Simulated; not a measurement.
**V_S in ZnS (F-43m): charge-transition levels and formation energies**

Charge states of V_S in ZnS (F-43m), set against the band edges. Model: a cell of 54 host atoms with 1 S taken out.

Program: an electronic-structure code. Level of theory: place-levels on r2SCAN runs: charge-transition levels and formation energies with image-charge correction and potential alignment at the atomic sites; PAW set soft_1. Results are calculated unless marked as measured.

### Step 1. Starting point

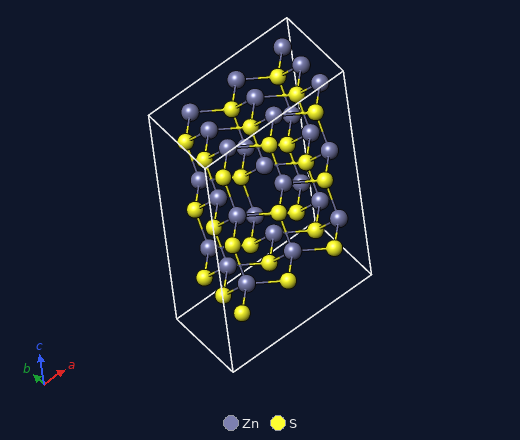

The starting structure, seen slightly off an axis (zinc blue, sulfur yellow).

The cell holds 53 atoms: 27 Zn and 26 S. Cell: a = 11.778 Å, b = 11.778 Å, c = 11.778 Å, α = 60.0°, β = 60.0°, γ = 60.0°. It derives from ZnS (space group F-43m). Nearest the centre at fractional (0.250, 0.583, 0.583): Zn28 at 2.40 Å, Zn34 at 2.40 Å, Zn16 at 2.40 Å, Zn32 at 2.40 Å, S25 at 3.93 Å, S21 at 3.93 Å, S15 at 3.93 Å, S13 at 3.93 Å.

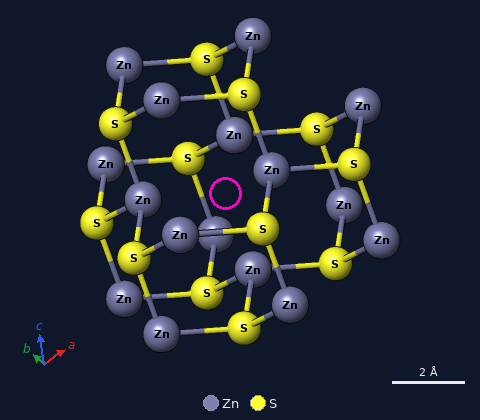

The atoms within 5 Å of the centre. A ring marks the centre wherever it is empty.

The host's dielectric constants go in as inputs: 6.09 for the electrons alone, 9.21 with the ions, computed on the host (DFPT, PBEsol, on the r2SCAN cell), and a cell off the functional's own equilibrium shifts the ionic part.

The relaxed host is scaled by +3.0 % along all axes; the dielectric constants are those of the unstrained host.

The cell's shortest repeat is 11.8 Å.

### Step 2. Charge states

A transition level is the Fermi level at which two charge states cost the same, so each charge needs its own total energy, at its own relaxed structure.

Random displacements of about 0.05 Å break the site symmetry at the start, so that the relaxation can reach a distorted minimum if there is one. Forces are taken at one point at (¼, ¼, ¼). The cell holds 1 electron more than the neutral one, with a uniform background that keeps it neutral on the whole. The electron count is odd, so at least one spin is unpaired; this run locks the moment at 1 μB.

The sampling was tested on the host first: at the k-points planned (1x1x1 shifted 0.25 0.25 0.25) its energy lies 0.043 eV an atom from the dense-mesh value, so the final energies take a denser sampling.

One state's input; the others differ in charge, spin, start and seed, and in occupations where the table says so.

File qm1_M1.relax/input.yaml:

```yaml
crystal:
  lattice:
    - [0.0, 8.32804819, 8.32804819]
    - [8.32804819, 0.0, 8.32804819]
    - [8.32804819, 8.32804819, 0.0]
  atoms:
    - { symbol: Zn, position: [0.0, 0.0, 0.0] }
    - { symbol: S, position: [0.25, 0.25, 0.25] }
[... 1 atom line left out ...]
    - { symbol: S, position: [0.25, 0.25, 0.58333333] }
[... 1 atom line left out ...]
    - { symbol: S, position: [0.25, 0.25, 0.91666667] }
    - { symbol: Zn, position: [0.0, 0.33333333, 0.0] }
    - { symbol: S, position: [0.25, 0.58333333, 0.25] }
[... 1 atom line left out ...]
    - { symbol: Zn, position: [0.0, 0.33333333, 0.66666667] }
    - { symbol: S, position: [0.25, 0.58333333, 0.91666667] }
[... 1 atom line left out ...]
    - { symbol: S, position: [0.25, 0.91666667, 0.25] }
[... 1 atom line left out ...]
    - { symbol: S, position: [0.25, 0.91666667, 0.58333333] }
    - { symbol: Zn, position: [0.0, 0.66666667, 0.66666667] }
[... 4 atom lines left out ...]
    - { symbol: S, position: [0.58333333, 0.25, 0.58333333] }
[... 3 atom lines left out ...]
    - { symbol: S, position: [0.58333333, 0.58333333, 0.25] }
[... 1 atom line left out ...]
    - { symbol: S, position: [0.58333333, 0.58333333, 0.58333333] }
    - { symbol: Zn, position: [0.33333333, 0.33333333, 0.66666667] }
[... 3 atom lines left out ...]
    - { symbol: Zn, position: [0.33333333, 0.66666667, 0.33333333] }
[... 1 atom line left out ...]
    - { symbol: Zn, position: [0.33333333, 0.66666667, 0.66666667] }
[... 10 atom lines left out ...]
    - { symbol: S, position: [0.91666667, 0.58333333, 0.58333333] }
    - { symbol: Zn, position: [0.66666667, 0.33333333, 0.66666667] }
    - { symbol: S, position: [0.91666667, 0.58333333, 0.91666667] }
[... 2 atom lines left out ...]
    - { symbol: Zn, position: [0.66666667, 0.66666667, 0.33333333] }
    - { symbol: S, position: [0.91666667, 0.91666667, 0.58333333] }
[... 1 atom line left out ...]
    - { symbol: S, position: [0.91666667, 0.91666667, 0.91666667] }
  host:
    repeats: [3, 3, 3]
    atoms:
      - { symbol: Zn, position: [0.0, 0.0, 0.0] }
      - { symbol: S, position: [0.75, 0.75, 0.75] }
total_charge: -1
basis:
  ecutwfc: 500
  xc_grid: 2
hamiltonian:
  xc: r2scan
  pseudopotentials: { kind: paw, paw: { folder: soft_1 } }
kpoints:
  mp_grid: { grid: [1, 1, 1], shift: [0.25, 0.25, 0.25] }
magnetization:
  spin_polarized: true
  initial_magnetization: 1
  spin_locking: { lock_magnetization: hard }
scf:
  occupations: { method: fixed }
  max_iter: 100
output:
  forces: true
  charged_corrections:
    epsilon: 6.09
    static_epsilon: 9.21
    defect_position: [0.25, 0.583333, 0.583333]
relax:
  f_tol: 0.02
  max_steps: 80
  random_displacement: { amplitude: 0.05, seed: 687 }
checkpoint:
  write: "../qm1_M1.relax.run"
  compress: false
  write_wavefunctions: true
  write_every: 100000
```

Command:

```sh
$ dft run input.yaml --threads 8 --pin off --max-ram 15073MiB --backend cpu --events-out ev --progress --plain --runs-dir out
```

The relaxed structure is kept and the sampling changed to a 2×2×2 shifted mesh.

The run of this state that the levels use, under r2SCAN:

File qm1_M1.point/input.yaml:

```yaml
crystal:
  checkpoint: "../qm1_M1.relax.run"
  host: checkpoint
total_charge: -1
basis:
  ecutwfc: 500
  xc_grid: 2
hamiltonian:
  xc: r2scan
  pseudopotentials: { kind: paw, paw: { folder: soft_1 } }
kpoints:
  mp_grid: { grid: [2, 2, 2], shift: [0.5, 0.5, 0.5] }
magnetization:
  spin_polarized: true
  initial_magnetization: 1
  spin_locking: { lock_magnetization: hard }
scf:
  occupations: { method: fermi_dirac, width: 0.01 }
  max_iter: 100
output:
  forces: true
  eigenvalues: true
  charged_corrections:
    epsilon: 6.09
    static_epsilon: 9.21
    defect_position: [0.25, 0.583333, 0.583333]
  eigenstates: { localisation: true }
  populations: true
  efg: {}
checkpoint:
  read: "../qm1_M1.relax.run"
  write: "../qm1_M1.point.run"
  compress: false
  write_wavefunctions: false
  write_every: 100000
```

Relaxations under r2SCAN at one point at (¼, ¼, ¼); times on 8 threads of Arm Neoverse V2, shared host:

```csv
charge,moment (μB),occupations,outcome,steps,largest displacement against the far atoms (Å),time
−1,1,fixed,converged,27,1.56,13 min
0,0,fixed,converged,16,0.84,3.2 min
+1,1,fixed,converged,6,0.43,3.4 min
+2,0,fixed,converged,6,0.63,91 s
```

Single points under r2SCAN at a 2×2×2 shifted mesh; times on 8 threads of Arm Neoverse V2, shared host:

```csv
charge,moment (μB),occupations,outcome,time
−1,1,fermi-dirac,converged,3.6 min
0,0,fermi-dirac,converged,1.7 min
+1,1,fermi-dirac,converged,4.1 min
+2,0,fermi-dirac,converged,98 s
```

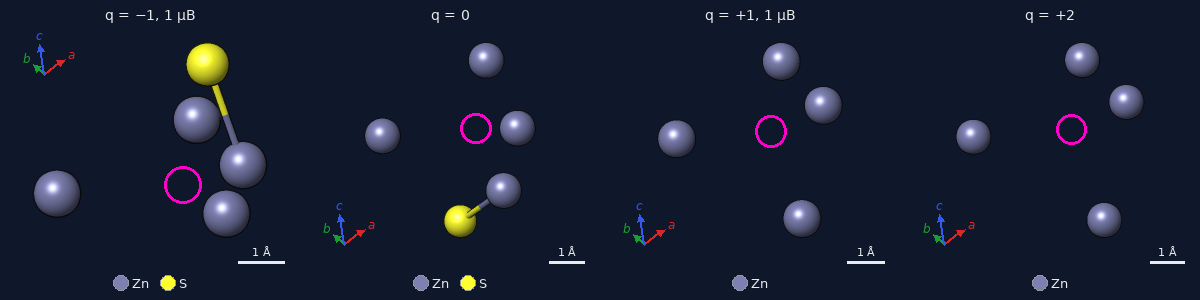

The structures near the centre after relaxation with r2SCAN, by charge. A ring marks the centre wherever it is empty. Bonds to atoms that aren't drawn are left out.

Distances (Å) from the ideal centre to the nearest atoms after relaxation with r2SCAN:

```csv
charge,moment (μB),1.,2.,3.,4.,5.,6.
−1,1,Zn 1.23,Zn 2.30,Zn 2.31,Zn 2.87,S 3.79,S 3.80
0,0,Zn 1.82,Zn 2.04,Zn 2.84,Zn 2.92,S 3.77,S 3.88
+1,1,Zn 2.70,Zn 2.71,Zn 2.71,Zn 2.84,S 3.93,S 3.93
+2,0,Zn 3.03,Zn 3.03,Zn 3.04,Zn 3.04,S 3.94,S 3.94
```

### Step 3. Placing the levels, r2SCAN

A charged cell interacts with its images and the background, and its potential has another zero than the host's. place-levels removes the first by a point-charge model, screened by the static dielectric constant since the ions have relaxed around the charge, and the second by comparing potentials at atoms far from the defect.

The host is a run of the defect-free crystal in the same cutoffs, grids and k-points, so that basis and sampling errors cancel in part in the differences. The host is run in a cell of 2 atoms on a matching mesh. Its band edges are searched through the zone by a band path, so the gap is smaller than, or equal to, that on the mesh. Chemical potentials are energies per atom of S (S12 rings, Pnnm, not the stable S8 form), run with the same functional and cutoff.

File levels.point.yaml:

```yaml
host:
  run: host.point.run
states: [qm1_M1.point.run, q0.point.run, qp1_M1.point.run, qp2.point.run]
geometry_from:
  qm1_M1.point.run: qm1_M1.relax.run
  q0.point.run: q0.relax.run
  qp1_M1.point.run: qp1_M1.relax.run
  qp2.point.run: qp2.relax.run
  host.point.run: host.relax.run
chemical_potentials:
  S:
    energy: -905.804739
    dataset: "<sha256 of the dataset>"
epsilon: 6.09
static_epsilon: 9.21
vertical:
  - { from: qm1_M1.point.run, to: qm1_M1.point_neutral.run }
  - { from: qp1_M1.point.run, to: qp1_M1.point_neutral.run }
  - { from: qp2.point.run, to: qp2.point_neutral.run }
```

Command:

```sh
$ dft place-levels levels.point.yaml -- --threads 8 --pin off --max-ram 15073MiB
```

Numbers of over 12 decimals in the logs are rounded to 6 here.

The program printed:

```text
[... repeated set-up lines and file paths are left out, and long positions are rounded to six places ...]
(+2/+1) 2.088 eV above the valence edge, 0.209 eV under the conduction edge; not on the lower envelope
(+1/0) 1.440 eV above the valence edge, 0.857 eV under the conduction edge; not on the lower envelope
(0/-1) 2.711 eV above the valence edge, in the conduction band
(+2/0) 1.764 eV above the valence edge, 0.533 eV under the conduction edge: charges between them are lowest nowhere
formation energy of charge +2: +0.876 eV with the Fermi level at the valence edge
formation energy of charge +1: +2.963 eV with the Fermi level at the valence edge
formation energy of charge 0: +4.403 eV with the Fermi level at the valence edge
formation energy of charge -1: +7.114 eV with the Fermi level at the valence edge
vertical -1 to 0: no energy, since no alignment is typed
  the change from vertical[0].from (qm1_M1.point.run) to vertical[0].to (qm1_M1.point_neutral.run): by its potential at epsilon 6.09 it stands at 0.322 0.545 0.564, with an rms radius of about 1.5 Å (0.0 1.5 0.0 Å across the planes of the cell's vectors); [...]
vertical +1 to 0: no energy, since no alignment is typed
  the change from vertical[1].from (qp1_M1.point.run) to vertical[1].to (qp1_M1.point_neutral.run): by its potential at epsilon 6.09 it stands at 0.253 0.588 0.587, with an rms radius of about 2.0 Å (1.2 1.2 1.2 Å across the planes of the cell's vectors); [...]
vertical +2 to 0: no energy, since no alignment is typed
  the change from vertical[2].from (qp2.point.run) to vertical[2].to (qp2.point_neutral.run): by its potential at epsilon 6.09 it stands at 0.261 0.594 0.594, with an rms radius of about 3.7 Å (2.1 2.1 2.1 Å across the planes of the cell's vectors); [...]
  edges by r2scan, gap 2.297 eV; the host is sampled to repeats of 23.56 Å
  the defect's cells are sampled to repeats of 23.56 Å, like sampling
  charge +2: -113403.6034 eV with its correction of +0.334 eV, at epsilon 9.21, aligned at sites: -0.2634 eV, mean over 19 atomic sites at or beyond 5.89 Å from the host's site at [0.2501, 0.5834, 0.5834] by the defect at [0.2500, 0.5833, 0.5833], with [...]
  charge +1: -113397.0304 eV with its correction of -0.016 eV, at epsilon 9.21, aligned at sites: -0.2309 eV, mean over 19 atomic sites at or beyond 5.89 Å from the host's site at [0.2501, 0.5834, 0.5834] by the defect at [0.2500, 0.5833, 0.5833], with [...]
  charge 0: +0.000 eV for its dipole among its images, +0.052 omitted
  charge -1: -113383.9093 eV with its correction of +0.368 eV, at epsilon 9.21, aligned at sites: -0.1530 eV, mean over 19 atomic sites at or beyond 5.89 Å from the host's site at [0.2501, 0.5834, 0.5834] by the defect at [0.2500, 0.5833, 0.5833], with [...]
  of states[3] (qp2.point.run): it parts from the run at its places by a charge that spreads by about 2.1 Å along one vector (1.7 Å or more is wide), by its potential at epsilon 6.09, taken for that of held ions (one typed too small widens it), where the cell [...]
  of states[2] (qp1_M1.point.run): stability_check_not_made
  of states[1] (q0.point.run): the far atoms show a dipole or second moment of the defect's charge, for which the correction takes or leaves out 0.052 eV: further moments aren't read, and the relaxed atoms' own pattern can pass for one, so compare a larger [...]
  of states[0] (qm1_M1.point.run): the far atoms show a dipole or second moment of the defect's charge, for which the correction takes or leaves out 0.093 eV: further moments aren't read, and the relaxed atoms' own pattern can pass for one, so compare a [...]
  of vertical[0].from (qm1_M1.point.run): stability_check_not_made
  of vertical[1].from (qp1_M1.point.run): stability_check_not_made
  of vertical[2].from (qp2.point.run): it parts from the run at its places by a charge that spreads by about 2.1 Å along one vector (1.7 Å or more is wide), by its potential at epsilon 6.09, taken for that of held ions (one typed too small widens it), where [...]
  vertical[2].to (qp2.point_neutral.run): levels filled in part (TS 0.010 eV): its energy is of no whole electron's
```

The job ended after 0.38 s (8 threads of Arm Neoverse V2, shared host).

Levels between the charges placed, in eV above the valence top:

```csv
,gap (eV),(+2/+1),(+1/0),(0/−1)
r2SCAN,2.30,2.09,1.44,2.71
```

Corrections by state:

```csv
charge,moment (μB),image terms and alignment (eV),band filling (eV),ε used,"over the lowest of its charge, as the program ranks them, band filling apart (eV)"
+2,0.0,0.334,-,9.21,0.000
+1,1.0,-0.016,-,9.21,0.000
0,0.0,0.000,-,-,0.000
−1,1.0,0.368,-,9.21,0.000
```

The charged structures listed were also run neutral, and place-levels reads from each pair, by the potential or the spins, how wide the charge is by which they differ; that can be the carrier of either run.

```csv
charge,rms radius (Å),spread where it is widest against the cell (Å),wide from (Å),reading
+2,3.7,2.15,1.67,wide
+1,2.0,1.16,1.67,narrow
−1,1.5,1.51,1.67,narrow
```

The neutral runs of these pairs need not share the spin of the lowest neutral state, and very wide values only mean spread over the cell.

From the program's caveats on the states, each cut to its opening words:

- charge +2: it parts from the run at its places by a charge that spreads by about 2.1 Å along one vector (1.7 Å or more is wide), by its potential at epsilon 6.09, taken [...]
- charge +2: its alignment with the host at atomic sites is doubtful: the mean over the far sites moves by -0.0927 eV from their farther parts to their nearer, more than [...]
- charge +1 (1 μB), −1 (1 μB): flagged: stability check not made
- charge 0: the far atoms show a dipole or second moment of the defect's charge, for which the correction takes or leaves out 0.052 eV: further moments aren't read, and [...]
- charge −1 (1 μB): the far atoms show a dipole or second moment of the defect's charge, for which the correction takes or leaves out 0.093 eV: further moments aren't read, and [...]

The host's formation energy from the elements is -0.950 eV per atom at this strain; it sets how far the chemical potentials can move.

Limit set by the element alone; other compounds of these elements are not counted. Chemical potentials from the elements' reference states: S 0.00 eV, Zn -1.90 eV. Formation energy by charge state (S-rich; gap 2.30 eV):

```csv
charge,at valence top (eV),at conduction bottom (eV),correction included (eV)
+2,0.88,5.47,0.33
+1,2.96,5.26,-0.02
0,4.40,4.40,0.00
−1,7.11,4.82,0.37
```

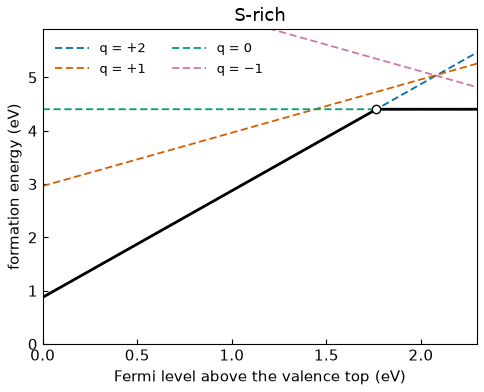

Formation energy against Fermi level; the thick line follows the lowest charge state and circles mark the transition levels.

Limit set by the element alone; other compounds of these elements are not counted. Chemical potentials from the elements' reference states: Zn 0.00 eV, S -1.90 eV. Formation energy by charge state (Zn-rich; gap 2.30 eV):

```csv
charge,at valence top (eV),at conduction bottom (eV),correction included (eV)
+2,-1.03,3.57,0.33
+1,1.06,3.36,-0.02
0,2.50,2.50,0.00
−1,5.21,2.92,0.37
```

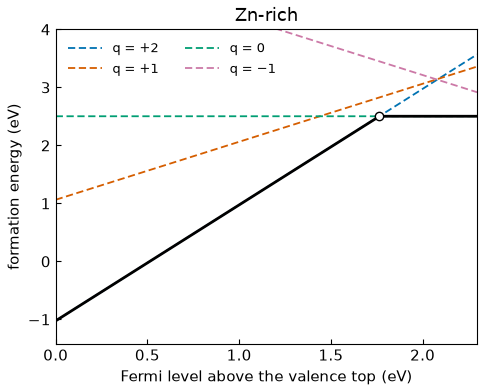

Formation energy against Fermi level; the thick line follows the lowest charge state and circles mark the transition levels.

### Step 4. The same at the relaxations' own k-points

The relaxations' own energies give the levels at their sampling, for comparison.

File levels.relax_mesh.yaml:

```yaml
host:
  run: host.relax.run
states: [qm1_M1.relax.run, q0.relax.run, qp1_M1.relax.run, qp2.relax.run]
chemical_potentials:
  S:
    energy: -905.804739
    dataset: "<sha256 of the dataset>"
```

Command:

```sh
$ dft place-levels levels.relax_mesh.yaml -- --threads 8 --pin off --max-ram 15073MiB
```

The program printed:

```text
[...]
(0/-1) 2.719 eV above the valence edge, in the conduction band
[...]
formation energy of charge +2: +0.748 eV with the Fermi level at the valence edge
formation energy of charge +1: +2.532 eV with the Fermi level at the valence edge
formation energy of charge 0: +3.905 eV with the Fermi level at the valence edge
formation energy of charge -1: +6.624 eV with the Fermi level at the valence edge
  edges by r2scan, gap 2.280 eV; the host is sampled to repeats of 11.78 Å
[... the lines on each state left out ...]
```

It took 0.11 s on 8 threads.

Levels between neighbouring charges, in eV above the valence top:

```csv
,gap (eV),(+2/+1),(+1/0),(0/−1)
"one point at (¼, ¼, ¼)",2.28,1.78,1.37,2.72
a 2×2×2 shifted mesh,2.30,2.09,1.44,2.71
```

Going from one point at (¼, ¼, ¼) to a 2×2×2 shifted mesh moves the levels that carry no band-filling term by up to 0.30 eV and formation energies against the elements by up to 0.50 eV.

### Step 5. Results

```json
{
  "gap of the host": "2.30 eV (r2SCAN)",
  "level (plus 2/plus 1)": "2.09 eV above the valence top, not a change between lowest states",
  "level (plus 1/0)": "1.44 eV above the valence top, not a change between lowest states",
  "level (0/minus 1)": "2.71 eV above the valence top, past the conduction bottom",
  "level (plus 2/0)": "1.76 eV above the valence top",
  "lowest of the charges placed, just above the valence top (0.02 eV)": "+2",
  "lowest of the charges placed, just below the conduction bottom (0.02 eV)": "0",
  "lowest formation energy at mid-gap of the charges run, S-rich": "3.17 eV",
  "lowest formation energy at mid-gap of the charges run, Zn-rich": "1.27 eV"
}
```

**Reading.** Of the charges placed (−1, 0, +1 and +2), the lowest changes at 1.76 eV (+2/0) above the valence top, in a gap of 2.30 eV. (+2/0) passes over charge +1, which lies 0.32 eV above the two there; a lower structure or spin state of it, if missed, would change that. Charges above +2 were not placed, so these runs say nothing of levels that involve them. States placed: +2 at 0 μB; +1 at 1 μB; 0 at 0 μB; −1 at 1 μB. Other spin states or structures, where not listed, weren't placed. Going from one point at (¼, ¼, ¼) to a 2×2×2 shifted mesh moves the levels that carry no band-filling term by up to 0.30 eV and formation energies against the elements by up to 0.50 eV. The program doubts the alignment of potentials for at least one state, a sign that the cell is small. Limits: r2SCAN makes the gap too small and tends to spread out bound carriers; force components of up to 0.14 eV/Å remain in a run at the final settings.

[Logs are printed without paths, hosts, clocks, repeated set-up lines and the standing remarks that a program may print on its own settings, such as how far it seeks lower states.]

[Hosts, paths, dates, database ids (printed as entryN), source tags and the programs' standing remarks are cut or masked in the printed files.]

[Where a table of states has a column of steps, it counts the stored structures, which are thinned; the runs took as many ionic steps or more.]

[A defect's name tells the site on which it was built; relaxed atoms can leave that site.]

[For some hosts the program warned that the k-mesh of the response run may be too coarse for force constants and the static dielectric constant; such warnings are not shown here.]
